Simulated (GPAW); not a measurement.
**Core-hole calculation of the Al K edge in NbAl3 (I4/mmm)**

How do site, polarisation and core hole shape the Al K edge of NbAl3 (I4/mmm)?

Calculated with GPAW 26.7.0; X-ray absorption from dipole matrix elements to empty bands, plane-wave PAW LDA.

### Step 1. The starting structure

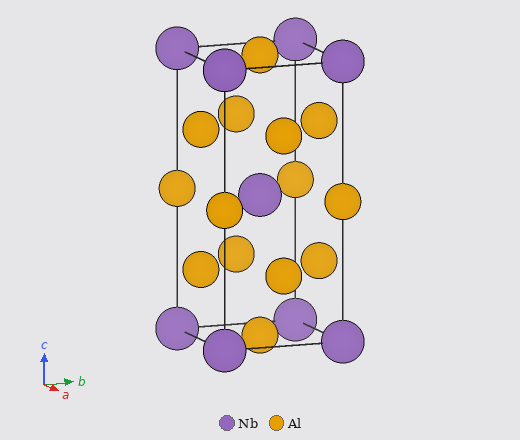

Start, viewed slightly off an axis; niobium purple, aluminium orange. This picture shows the conventional cell, with its axes. Some periodic images of atoms are drawn too.

Coordinates:

```cif
data_structure
_symmetry_space_group_name_H-M 'P 1'
_symmetry_Int_Tables_number 1
_cell_length_a 5.0769
_cell_length_b 5.0769
_cell_length_c 5.0769
_cell_angle_alpha 135.631
_cell_angle_beta 135.631
_cell_angle_gamma 64.551
_cell_volume 63.10
loop_
_atom_site_label
_atom_site_type_symbol
_atom_site_fract_x
_atom_site_fract_y
_atom_site_fract_z
_atom_site_occupancy
Nb1 Nb 0.00000 0.00000 0.00000 1
Al2 Al 0.25000 0.75000 0.50000 1
Al3 Al 0.75000 0.25000 0.50000 1
Al4 Al 0.50000 0.50000 0.00000 1
```

### Step 2. Ground state of the crystal

A plain self-consistent run shows whether there is a gap, which decides the set-up of the core-hole run.

Input file scf.py:

```python
import numpy as np
from ase import Atoms
from ase.parallel import parprint, paropen
from gpaw import GPAW, PW, FermiDirac, Mixer, MixerDif, setup_paths
from gpaw.test import gen
setup_paths.insert(0, '.')
gen('Al', name='nch1s', xcname='LDA', corehole=(1, 0, 0), write_xml=True)
from gpaw.mpi import world
world.barrier()

atoms = Atoms('NbAl3',
    cell=[[-1.91698292, 1.91698292, 4.29245035],
     [1.91698292, -1.91698292, 4.29245035],
     [1.91698292, 1.91698292, -4.29245035]],
    scaled_positions=[[0, 0, 0],
     [0.25, 0.75, 0.5],
     [0.75, 0.25, 0.5],
     [0.5, 0.5, 0]],
    pbc=True)
atoms.calc = calc = GPAW(legacy_gpaw=True, mode=PW(430, force_complex_dtype=True), xc='LDA', setups={1: 'nch1s'},
    kpts={'size': (9, 9, 9), 'gamma': True}, occupations=FermiDirac(0.05),
    charge=0, mixer=Mixer(0.1, 5, 50), maxiter=150,
    convergence={'density': 0.0001, 'eigenstates': 1e-6}, txt='scf.txt')
energy = atoms.get_potential_energy() + calc.get_reference_energy()
ef = calc.get_fermi_level()
out = dict(energy=energy, fermi=ef, forces=atoms.get_forces().tolist())
parprint(f'all-electron energy {energy:.4f} eV, Fermi level {ef:.4f} eV')
ev = np.array([[calc.get_eigenvalues(k, s) for k in range(len(calc.get_ibz_k_points()))] for s in range(calc.get_number_of_spins())])
out['homo'], out['lumo'], out['counts'] = ev[ev < ef].max(), ev[ev > ef].min(), sorted(set((ev < ef).sum((0, 2)).tolist()))
out['filled'] = (ev[:, 0] < ef).sum(1).tolist()
import json
with paropen('out.json', 'w') as f:
    json.dump(out, f)
```

Run with:

```
$ OMP_NUM_THREADS=1 mpirun -n 4 gpaw python scf.py
```

Numbers of over 12 decimals in the logs are rounded to 6 here.

Output:

```text
Input parameters:
  convergence: {density: 0.0001,
                eigenstates: 1e-06}
  kpts: {gamma: True,
         size: (9, 9, 9)}
  maxiter: 150
  mixer: {backend: pulay,
          beta: 0.1,
          method: separate,
          nmaxold: 5,
          weight: 50}
  mode: {ecut: 430.0,
         force_complex_dtype: True,
         name: pw}
  occupations: {fixmagmom: False,
                name: fermi-dirac,
                width: 0.05}
  setups: {1: nch1s}

Initialize ...

[... PAW data sets ...]

Reference energy: -123530.793987  # eV

Spin-paired calculation

[... convergence settings ...]
Symmetries present (total): 8
  [... symmetry matrices ...]

729 k-points: 9 x 9 x 9 Monkhorst-Pack grid
75 k-points in the irreducible part of the Brillouin zone
       k-points in crystal coordinates                weights
   0:     0.00000000    0.00000000    0.00000000          1/729
   1:     0.11111111   -0.11111111    0.00000000          4/729
   2:     0.11111111   -0.11111111    0.11111111          4/729
   3:     0.11111111    0.00000000    0.00000000          8/729
   4:     0.11111111    0.11111111   -0.11111111          2/729
   5:     0.22222222   -0.22222222    0.00000000          4/729
   6:     0.22222222   -0.22222222    0.11111111          8/729
   7:     0.22222222   -0.22222222    0.22222222          4/729
   8:     0.22222222   -0.11111111    0.00000000         16/729
   9:     0.22222222   -0.11111111    0.11111111          8/729
          ...
  74:     0.44444444    0.44444444    0.44444444          8/729

Wave functions: Plane wave expansion
  Cutoff energy: 430.000 eV
  Number of coefficients (min, max): 1260, 1315
  Pulay-stress correction: 0.000000 eV/Ang^3 (de/decut=0.000000)
  Using FFTW library
  Wavefunction extrapolation:
    Improved wavefunction reuse through dual PAW basis

Occupation numbers: Fermi-Dirac:
  width: 0.0500  # eV

Eigensolver
   Davidson(niter=2)

Densities:
  Coarse grid: 25*25*25 grid
  Fine grid: 50*50*50 grid
  Total Charge: 0.000000

Density mixing:
  Method: separate
  Backend: pulay
  Linear mixing parameter: 0.1
  old densities: 5
  Width of damping distribution: 1.1
  Damping of long wavelength oscillations: 50

[... Hamiltonian set-up ...]
Number of atoms: 4
Number of atomic orbitals: 25
Number of bands in calculation: 18
Number of valence electrons: 22
Bands to converge: occupied

... initialized

Initializing position-dependent things.

Density initialized from atomic densities
Creating initial wave functions:
  18 bands from LCAO basis set

       Al
         Al

            Al

       Nb

Atomic positions and initial magnetic moments

Positions:
   0 Nb     0.000000    0.000000    0.000000    ( 0.0000,  0.0000,  0.0000)
   1 Al     1.916983    0.000000    2.146225    ( 0.0000,  0.0000,  0.0000)
   2 Al    -0.000000    1.916983    2.146225    ( 0.0000,  0.0000,  0.0000)
   3 Al     0.000000    0.000000    4.292450    ( 0.0000,  0.0000,  0.0000)

Unit cell:
           periodic     x           y           z      points  spacing
  1. axis:    yes   -1.916983    1.916983    4.292450    25     0.1400
  2. axis:    yes    1.916983   -1.916983    4.292450    25     0.1400
  3. axis:    yes    1.916983    1.916983   -4.292450    25     0.1084

  Lengths:   5.076887   5.076887   5.076887
  Angles:  135.631005 135.631005  64.551326

Effective grid spacing dv^(1/3) = 0.1592

iter:   1   -26.644963
iter:   2   -26.145748   -1.41  -1.00
iter:   3   -25.753259   -1.03  -1.06
iter:   4   -25.796585   -2.43  -1.22
iter:   5   -25.707476   -1.27  -1.29
iter:   6   -25.675515   -3.04  -2.06
iter:   7   -25.672479   -3.09  -2.44
iter:   8   -25.675619c  -3.23  -2.67
iter:   9   -25.672540c  -3.12  -2.51
iter:  10   -25.672332c  -4.16  -3.05
iter:  11   -25.672213c  -5.05  -3.20
iter:  12   -25.672214c  -5.56  -3.75
iter:  13   -25.672214c  -5.96  -3.93
iter:  14   -25.672212c  -6.63c -3.89
iter:  15   -25.672212c  -7.98c -4.20c

Converged after 15 iterations.

Dipole moment: (0.000000, -0.000000, -0.000000) |e|*Ang

Energy contributions relative to reference atoms: (reference = -123530.793987)

Kinetic:        +16.192735
Potential:      -13.682555
External:        +0.000000
XC:             -28.144226
Entropy (-ST):   -0.003848
Local:           -0.036241
SIC:             +0.000000
--------------------------
Free energy:    -25.674136
Extrapolated:   -25.672212

Showing only first 2 kpts
 Kpt  Band  Eigenvalues  Occupancy
  0     9      6.62444    2.00000
  0    10      8.75737    0.41719
  0    11     10.32613    0.00000
  0    12     10.32613    0.00000

  1     9      7.19879    2.00000
  1    10      7.73035    2.00000
  1    11     10.54519    0.00000
  1    12     10.56724    0.00000

Fermi level: 8.69070

No gap
No difference between direct/indirect transitions

Forces in eV/Ang:
  0 Nb    0.00000    0.00000    0.00000
  1 Al    0.00000    0.00000    0.00000
  2 Al    0.00000    0.00000    0.00000
  3 Al    0.00000    0.00000    0.00000
Scalar-relativistic atomic LDA calculation for Al (Aluminium, Z=13)
Core hole in 1s state (1s occupation: 2.0)
450 radial gridpoints.
|------------------------------------------------|
|------------------------------------------------|
[... the atom generator's iteration count ...]

Energy contributions:
-------------------------
Kinetic:     +241.907748
XC:           -17.475820
Potential:   -466.184455
-------------------------
Total:       -241.752526

state      eigenvalue         ekin         rmax
-----------------------------------------------
1s^2.0 :   -55.275624    79.068605        0.079
2s^2.0 :    -3.950529    10.716381        0.498
2p^6.0 :    -2.562254     9.904148        0.428
3s^2.0 :    -0.287726     1.129441        2.062
3p^1.0 :    -0.102289     0.654006        2.636
-----------------------------------------------
(units: Bohr and Hartree)

Generating PAW setup
Kinetic energy of the core from tauc = 239.438228
Cutoffs:
rc(s)=2.050
rc(p)=2.050
rc(d)=2.050
rc(vbar)=1.845
rc(comp)=2.050
rc(nct)=2.050

Kinetic energy of the core states: 238.994859
Charge: 0.0
Core electrons: 10.0
Valence electrons: 3.0
Pseudo-core charge: 0.393537
Shape function alpha=2.380
Pseudo-electron charge 3.499916
state    eigenvalue         norm
--------------------------------
3s(2) :    -0.287726     1.053448
*s    :     0.712274
3p(1) :    -0.102289     0.999482
*p    :     0.897711
*d    :     0.000000
--------------------------------

Diagonalizing with gridspacing h=0.050

state   all-electron     PAW
-------------------------------
3s:      -0.287726    -0.287811
3p:      -0.102289    -0.102345
*d:                    0.027274
*f:                    0.064816
-------------------------------
all-electron energy -123556.4662 eV, Fermi level 8.6907 eV
```

Wall time 8.9 s (4 MPI ranks of AMD EPYC 9R14 (Zen 4), shared host); peak memory 0.21 GiB; 35 s of CPU time.

The mesh shows no gap, so the system is treated as a metal and the core electron is put at the Fermi level (neutral cell).

### Step 3. Spectrum without a core hole, Al atom 2

Without a hole the spectrum is the empty density of states of the right symmetry on the absorber, weighted by matrix elements. It needs only the small cell and serves as the baseline. The data set with a hole of occupation 0 only carries the core orbital.

The absorber has 4 Al at 2.71 Å, 2 Al at 2.88 Å, 2 Nb at 2.88 Å, 1 Al at 2.88 Å, 1 Nb at 2.88 Å, 1 Al at 2.88 Å and 1 Nb at 2.88 Å (distorted cuboctahedral, site symmetry -4m2).

Input file xas.py:

```python
import numpy as np
from ase import Atoms
from ase.parallel import parprint, paropen
from gpaw import GPAW, PW, FermiDirac, Mixer, MixerDif, setup_paths
from gpaw.test import gen
setup_paths.insert(0, '.')
gen('Al', name='nch1s', xcname='LDA', corehole=(1, 0, 0), write_xml=True)
from gpaw.mpi import world
world.barrier()

atoms = Atoms('NbAl3',
    cell=[[-1.91698292, 1.91698292, 4.29245035],
     [1.91698292, -1.91698292, 4.29245035],
     [1.91698292, 1.91698292, -4.29245035]],
    scaled_positions=[[0, 0, 0],
     [0.25, 0.75, 0.5],
     [0.75, 0.25, 0.5],
     [0.5, 0.5, 0]],
    pbc=True)
atoms.calc = calc = GPAW(legacy_gpaw=True, mode=PW(430, force_complex_dtype=True), xc='LDA', setups={1: 'nch1s'},
    kpts={'size': (12, 12, 12), 'gamma': True}, occupations=FermiDirac(0.1),
    charge=0, mixer=Mixer(0.1, 5, 50), maxiter=150,
    convergence={'density': 0.0001, 'eigenstates': 1e-6}, txt='scf.txt')
energy = atoms.get_potential_energy() + calc.get_reference_energy()
ef = calc.get_fermi_level()
out = dict(energy=energy, fermi=ef, forces=atoms.get_forces().tolist())
parprint(f'all-electron energy {energy:.4f} eV, Fermi level {ef:.4f} eV')
ev = np.array([[calc.get_eigenvalues(k, s) for k in range(len(calc.get_ibz_k_points()))] for s in range(calc.get_number_of_spins())])
out['homo'], out['lumo'], out['counts'] = ev[ev < ef].max(), ev[ev > ef].min(), sorted(set((ev < ef).sum((0, 2)).tolist()))
out['filled'] = (ev[:, 0] < ef).sum(1).tolist()

from ase.units import Ha
from gpaw.xas import dipole_matrix_elements
nb = int(calc.get_number_of_electrons() / 2) + 46
top, nb = nb, nb + 8 + nb // 12
nscf = calc.fixed_density(kpts={'size': (7, 7, 7), 'gamma': True}, nbands=nb,
    convergence={'bands': top, 'eigenstates': 5e-3}, maxiter=60, txt='nscf.txt')
cell = atoms.cell.array
ops = [cell.T @ U.T @ np.linalg.inv(cell.T) for U in nscf.wfs.kd.symmetry.op_scc]
E = np.arange(-25, 34, 0.1)
fwhm = np.interp(E, [4, 25], [0.9, 3.5])
Y, X, zero, highest = 0, 0, 1e9, 1e9
for spin in range(nscf.get_number_of_spins()):
    wfs = nscf.wfs
    mine = wfs.bd.get_slice()  # this rank's bands
    A = dipole_matrix_elements(wfs.setups[1])
    eps = np.zeros((wfs.kd.nibzkpts, nb))
    d = np.zeros((3, A.shape[1], wfs.kd.nibzkpts, nb), complex)
    for kpt in wfs.kpt_u:
        if kpt.s == spin and 1 in kpt.P_ani:
            eps[kpt.k, mine] = kpt.eps_n * Ha
            d[:, :, kpt.k, mine] = (kpt.weight * wfs.nspins / 2) ** 0.5 * np.inner(A, kpt.P_ani[1])
    world.sum(eps)
    world.sum(d)
    T = np.einsum('amkn,bmkn->abkn', d, d.conj()).real
    T = sum(np.einsum('ai,ijkn,bj->abkn', R, T, R) for R in ops) / len(ops)
    empty = eps > ef
    zero, highest = min(zero, eps[empty].min()), min(highest, eps[:, top - 1].min())
    lines = [(eps, T, empty)] if spin == 0 else lines + [(eps, T, empty)]
for eps, T, empty in lines:
    f = np.einsum('aakn->akn', T).reshape(3, -1)
    x = eps.ravel() - zero
    w = np.interp(x, E, fwhm) / 2.35482
    g = np.exp(-0.5 * ((E[:, None] - x) / w) ** 2) / (w * (2 * np.pi) ** 0.5)
    Y = Y + (f * empty.ravel()) @ g.T
    X = X + (f * ~empty.ravel()) @ g.T
out.update(E=E.round(2).tolist(), xas=Y.tolist(), xes=X.tolist(), zero=zero, valid=highest - zero, nk=len(eps), nb=nb)
for i in range(0, len(E), 10):
    parprint(f'{E[i]:7.2f}', *(f'{v:10.3e}' for v in Y[:, i]))
import json
with paropen('out.json', 'w') as f:
    json.dump(out, f)
```

Run with:

```
$ OMP_NUM_THREADS=1 mpirun -n 4 gpaw python xas.py
```

Output:

```text
Input parameters:
  convergence: {density: 0.0001,
                eigenstates: 1e-06}
  kpts: {gamma: True,
         size: (12, 12, 12)}
  maxiter: 150
  mixer: {backend: pulay,
          beta: 0.1,
          method: separate,
          nmaxold: 5,
          weight: 50}
  mode: {ecut: 430.0,
         force_complex_dtype: True,
         name: pw}
  occupations: {fixmagmom: False,
                name: fermi-dirac,
[...]
*p    :     0.897711
*d    :     0.000000
--------------------------------

Diagonalizing with gridspacing h=0.050

state   all-electron     PAW
-------------------------------
3s:      -0.287726    -0.287811
3p:      -0.102289    -0.102345
*d:                    0.027274
*f:                    0.064816
-------------------------------
all-electron energy -123556.4646 eV, Fermi level 8.7307 eV
[...]
32.00  5.686e-06  5.686e-06  8.922e-06
  33.00  5.752e-06  5.752e-06  9.193e-06
[key lines of the parts left out:]
Converged after 15 iterations.
Dipole moment: (0.000000, -0.000000, -0.000000) |e|*Ang
Free energy:    -25.680196
Fermi level: 8.73073
```

Run time: 21 s. Hardware: 4 MPI ranks; peak memory 0.27 GiB.

The Al K spectrum, Al atom 2, no core hole (energy from the lowest empty level; intensity scaled to a mean of 1 over the first 20 eV; polarised curves are means over the symmetry-equivalent atoms):

```
E (eV)  isotropic  ε ⊥ c  ε ∥ c
  -2.0       0.00   0.00   0.00
  -0.5       0.00   0.01   0.00
   1.0       0.45   0.60   0.15
   2.5       0.35   0.45   0.15
   4.0       0.82   0.87   0.73
   5.5       0.97   0.95   1.03
   7.0       1.33   1.24   1.50
   8.5       1.19   1.03   1.50
  10.0       1.29   1.24   1.41
  11.5       1.14   1.01   1.41
  13.0       1.16   1.14   1.20
  14.5       1.23   1.30   1.09
  16.0       1.16   1.29   0.91
  17.5       1.06   1.22   0.74
  19.0       1.03   1.17   0.75
  20.5       1.02   1.09   0.90
  22.0       0.96   1.00   0.88
  23.5       0.78   0.81   0.72
  25.0       0.67   0.68   0.64
  26.5       0.63   0.59   0.71
  28.0       0.69   0.61   0.84
  29.5       0.84   0.73   1.05
  31.0       0.89   0.77   1.15
```

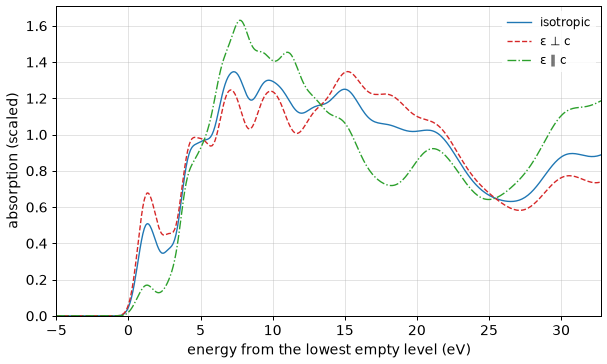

The Al K edge, Al atom 2, no core hole: main maxima at 7.3, 9.7 and 15.0 eV.

Main maxima below 24 eV (height): 1.3 eV (0.51), 7.3 eV (1.35), 9.7 eV (1.30) and 15.0 eV (1.25). A K edge sees empty p states on the absorber.

The same matrix elements for filled bands give the Al K emission of Al atom 2 (ground-state approximation; energy from the lowest empty level, largest value 1):

```
E (eV)  emission
 -24.0      0.00
 -22.5      0.00
 -21.0      0.00
 -19.5      0.00
 -18.0      0.00
 -16.5      0.00
 -15.0      0.00
 -13.5      0.00
 -12.0      0.00
 -10.5      0.00
  -9.0      0.03
  -7.5      0.11
  -6.0      0.17
  -4.5      0.25
  -3.0      0.53
  -1.5      0.93
   0.0      0.08
   1.5      0.00
   3.0      0.00
```

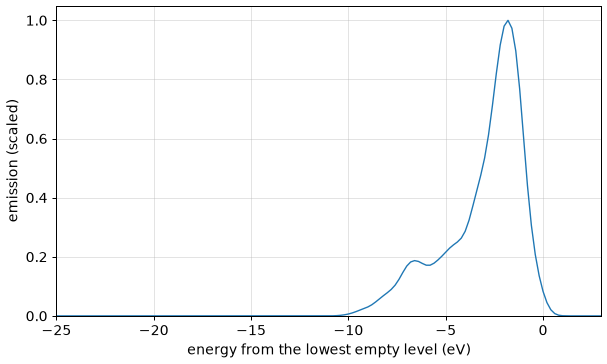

X-ray emission from the filled bands.

Emission maxima: -1.8 eV (1.00).

### Step 4. Spectrum without a core hole, Al atom 4

Without a hole the spectrum is the empty density of states of the right symmetry on the absorber, weighted by matrix elements. It needs only the small cell and serves as the baseline. The data set with a hole of occupation 0 only carries the core orbital.

The absorber has 4 Nb at 2.71 Å and 8 Al at 2.88 Å (distorted cuboctahedral, site symmetry 4/mmm).

xas.py: that of step 3 with these lines changed.

```diff
@@ -19,3 +19,3 @@
     pbc=True)
-atoms.calc = calc = GPAW(legacy_gpaw=True, mode=PW(430, force_complex_dtype=True), xc='LDA', setups={1: 'nch1s'},
+atoms.calc = calc = GPAW(legacy_gpaw=True, mode=PW(430, force_complex_dtype=True), xc='LDA', setups={3: 'nch1s'},
     kpts={'size': (12, 12, 12), 'gamma': True}, occupations=FermiDirac(0.1),
@@ -45,3 +45,3 @@
     mine = wfs.bd.get_slice()  # this rank's bands
-    A = dipole_matrix_elements(wfs.setups[1])
+    A = dipole_matrix_elements(wfs.setups[3])
     eps = np.zeros((wfs.kd.nibzkpts, nb))
@@ -49,5 +49,5 @@
     for kpt in wfs.kpt_u:
-        if kpt.s == spin and 1 in kpt.P_ani:
+        if kpt.s == spin and 3 in kpt.P_ani:
             eps[kpt.k, mine] = kpt.eps_n * Ha
-            d[:, :, kpt.k, mine] = (kpt.weight * wfs.nspins / 2) ** 0.5 * np.inner(A, kpt.P_ani[1])
+            d[:, :, kpt.k, mine] = (kpt.weight * wfs.nspins / 2) ** 0.5 * np.inner(A, kpt.P_ani[3])
     world.sum(eps)
```

Output:

```text
Input parameters:
  convergence: {density: 0.0001,
                eigenstates: 1e-06}
  kpts: {gamma: True,
         size: (12, 12, 12)}
  maxiter: 150
  mixer: {backend: pulay,
          beta: 0.1,
          method: separate,
          nmaxold: 5,
          weight: 50}
  mode: {ecut: 430.0,
         force_complex_dtype: True,
         name: pw}
  occupations: {fixmagmom: False,
                name: fermi-dirac,
[...]
*p    :     0.897711
*d    :     0.000000
--------------------------------

Diagonalizing with gridspacing h=0.050

state   all-electron     PAW
-------------------------------
3s:      -0.287726    -0.287811
3p:      -0.102289    -0.102345
*d:                    0.027274
*f:                    0.064816
-------------------------------
all-electron energy -123556.4646 eV, Fermi level 8.7307 eV
[...]
32.00  7.207e-06  7.207e-06  7.224e-06
  33.00  7.250e-06  7.250e-06  7.067e-06
[key lines of the parts left out:]
Converged after 15 iterations.
Dipole moment: (0.000000, -0.000000, -0.000000) |e|*Ang
Free energy:    -25.680196
Fermi level: 8.73073
```

The job ended after 22 s (4 MPI ranks; peak memory 0.27 GiB).

The Al K spectrum, Al atom 4, no core hole (energy from the lowest empty level; intensity scaled to a mean of 1 over the first 20 eV; polarised curves are means over the symmetry-equivalent atoms):

```
E (eV)  isotropic  ε ⊥ c  ε ∥ c
  -2.0       0.00   0.00   0.00
  -0.5       0.01   0.01   0.00
   1.0       0.77   0.66   1.00
   2.5       0.71   0.36   1.40
   4.0       0.84   0.97   0.59
   5.5       0.58   0.60   0.55
   7.0       1.02   0.86   1.34
   8.5       1.28   1.21   1.42
  10.0       1.35   1.40   1.26
  11.5       1.25   1.40   0.95
  13.0       1.02   1.06   0.93
  14.5       1.01   0.98   1.07
  16.0       1.19   1.03   1.50
  17.5       1.24   1.07   1.57
  19.0       0.97   0.91   1.09
  20.5       0.76   0.77   0.74
  22.0       0.67   0.74   0.52
  23.5       0.63   0.73   0.43
  25.0       0.58   0.66   0.41
  26.5       0.54   0.58   0.44
  28.0       0.61   0.66   0.53
  29.5       0.80   0.83   0.74
  31.0       0.90   0.91   0.90
```

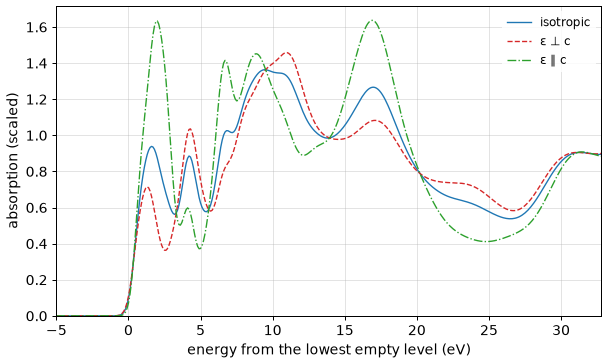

The Al K edge, Al atom 4, no core hole: main maxima at 1.6, 9.5 and 17.0 eV.

Main maxima below 24 eV (height): 1.6 eV (0.94), 4.2 eV (0.89), 9.5 eV (1.36) and 17.0 eV (1.27). 

The same matrix elements for filled bands give the Al K emission of Al atom 4 (ground-state approximation; energy from the lowest empty level, largest value 1):

```
E (eV)  emission
 -24.0      0.00
 -22.5      0.00
 -21.0      0.00
 -19.5      0.00
 -18.0      0.00
 -16.5      0.00
 -15.0      0.00
 -13.5      0.00
 -12.0      0.00
 -10.5      0.00
  -9.0      0.04
  -7.5      0.09
  -6.0      0.18
  -4.5      0.46
  -3.0      0.76
  -1.5      0.66
   0.0      0.06
   1.5      0.00
   3.0      0.00
```

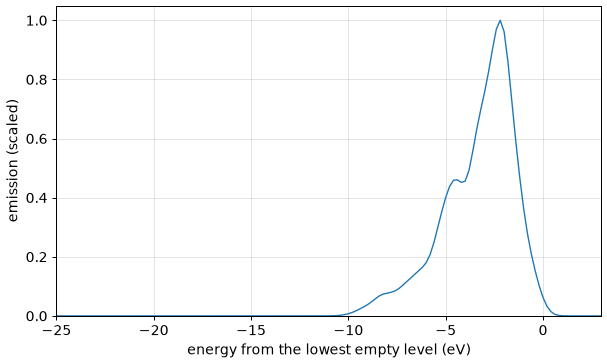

X-ray emission from the filled bands.

Emission maxima: -2.2 eV (1.00).

(Part 1 of 3 ends here.)

[Banner, clock and machine lines of the logs are left out without a mark of their own.]

[Logs are printed without paths, hosts, clocks, repeated set-up lines and the standing remarks that a program may print on its own settings, such as how far it seeks lower states.]

[Hosts, paths, dates, database ids (printed as entryN), source tags and the programs' standing remarks are cut or masked in the printed files.]

[Lists of maxima count a maximum above −3 eV only where it reaches 4 % of the highest in the window and stands out from its surroundings by 2 % of it (1.5 % where it reaches 55 %); shoulders and weaker maxima are passed over, and of the rest the first, up to two pre-edge ones and the few strongest are named.]
